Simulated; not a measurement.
## C₃HSi₃: geometry relaxation (part 1 of 4)

C₃HSi₃ (slab, 7 atoms in the cell), computed with DFT PBE, scalar-relativistic, plane waves, PAW, PAW set soft_1, spin-polarised.

The structure derives from an entry of the Crystallography Open Database. The input holds or restrains some coordinates.

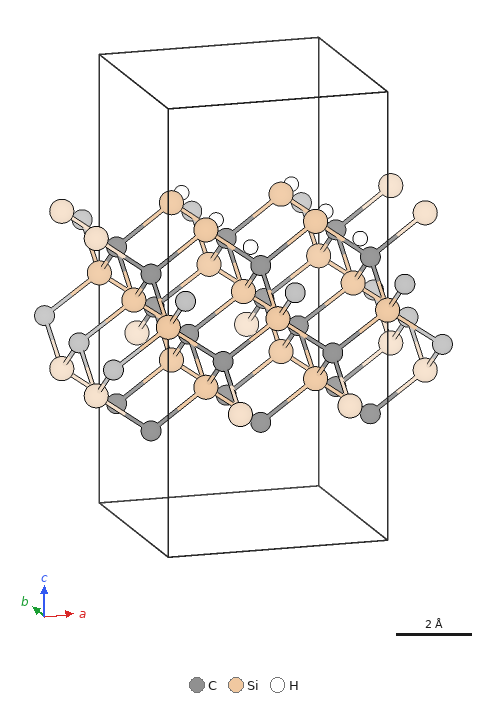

**Figure 1.** The structure as given in the input (ball-and-stick view of the 2 × 2 repeat of the cell, with the vacuum cut short, seen slightly off an axis; neighbours outside the cell are drawn fainter).

Summary

```csv
quantity,value
outcome,converged under the restraints of the input
electrons treated,25
free energy,−2671.1458 eV
"work function, top face",4.22 eV
"work function, bottom face",6.72 eV
Fermi energy,−0.386 eV
gap on the k-point mesh,none (metallic)
net moment of the cell,−0.74 μB
integrated absolute moment,0.80 μB
final volume,201.10 Å³
work function (upper face),4.22 eV
"largest force (length of the vector) at the end, held atoms and coordinates included",2.494 eV/Å
hardware,"1 thread of Arm Neoverse V2, 24 GiB of memory available, shared host"
wall time,4.1 min
peak memory,0.51 GiB
```

Input file
```yaml
crystal:
  lattice:
    - [3.0967389913, 0.0, 0.0]
    - [0.0, 3.0967389913, 0.0]
    - [0.0, 0.0, 20.9699134748]
  atoms:
    - { symbol: C, position: [0.0, 0.5, 0.1907494757] }
    - { symbol: Si, position: [0.5, 0.5, 0.242960591] }
    - { symbol: C, position: [0.5, 0.0, 0.2951717063] }
    - { symbol: Si, position: [0.0, 0.0, 0.3461922366] }
    - { symbol: C, position: [0.0, 0.5, 0.3986724473] }
    - { symbol: Si, position: [0.5, 0.5, 0.4515952575] }
    - { symbol: H, position: [0.75, 1.0, 0.4439652784], spin: 1.0 }
basis:
  ecutwfc: 420
kpoints:
  mp_grid: { grid: [9, 9, 1] }
hamiltonian:
  xc: pbe
  pseudopotentials: { kind: paw, paw: { folder: soft_1 } }
scf:
  occupations: { method: gaussian, width: 0.05 }
output:
  forces: true
  eigenvalues: true
  populations: true
magnetization:
  spin_polarized: true
relax:
  adjacent_minimum: "off"
  f_tol: 0.025
  max_steps: 16
  constraints: [{ sites: [0, 1, 2, 3, 4, 5] }, { sites: [6], fix: xy }]
efield:
  axis: 3
  dipole_correction: true
  ramp_width: 0.04
```

Command:
```bash
dft run input.yaml --threads 1 --pin off --max-ram 3072MiB --backend cpu --events-out ev --progress --plain --runs-dir out
```

Output
```
Engine: dft, aarch64-unknown-linux-gnu
Pseudopotentials: kind: paw
Pseudopotential: C, paw, valence charge 4, recommended cutoff 420 eV (normal), [file]
Pseudopotential: Si, paw, valence charge 4, recommended cutoff 420 eV (normal), [file]
Pseudopotential: H, paw, valence charge 1, recommended cutoff 420 eV (normal), [file]
Functional definition: PBE
  parameter kappa = 0.804
  parameter beta = 0.06672455060314922
  exchange = pbe_x(kappa = kappa, mu = beta*pi^2/3)
  correlation = pbe_c(beta = beta)
Crystal: 7 atoms, lattice volume = 201.097 Å³
Basis set: ecut = 420 eV, 3975 PW (Γ), exchange–correlation on 48×48×288 points (8 copies of the dense FFT grid, shifted against one another)
Bands: 20, of which v1, the nominal top of the filled ones, is band 13 counted from 1 (12 counted from 0)
Symmetry: 2 space group operations
k-points: 25 of 81 (time reversal used)
Non-local potential: C, projectors of the file, l = 0: 2, l = 1: 2, l = 2: 1
Non-local potential: Si, projectors of the file, l = 0: 2, l = 1: 2, l = 2: 1
Non-local potential: H, projectors of the file, l = 0: 2, l = 1: 1
PAW form: soft (Blöchl's): semilocal exchange-correlation on the pseudo side does not see the compensation charge
PAW one-centre angular grid: C, 110 points (default); XC on 64 Gauss nodes
PAW one-centre angular grid: Si, 110 points (default); XC on 64 Gauss nodes
PAW one-centre angular grid: H, 110 points (default); XC on 64 Gauss nodes
Initial density: superposition of atomic densities (neutral atoms: chi_scale 0, normalization atom)
Starting moments: Σ|m| = 1 μB on 1 of 7 sites
Initial wavefunctions: pseudopotential atomic-orbital guess
Functional: x = pbe(κ = 0.804, μ = 0.2195149727645171), c = pbe(β = 0.06672455060314922)
```
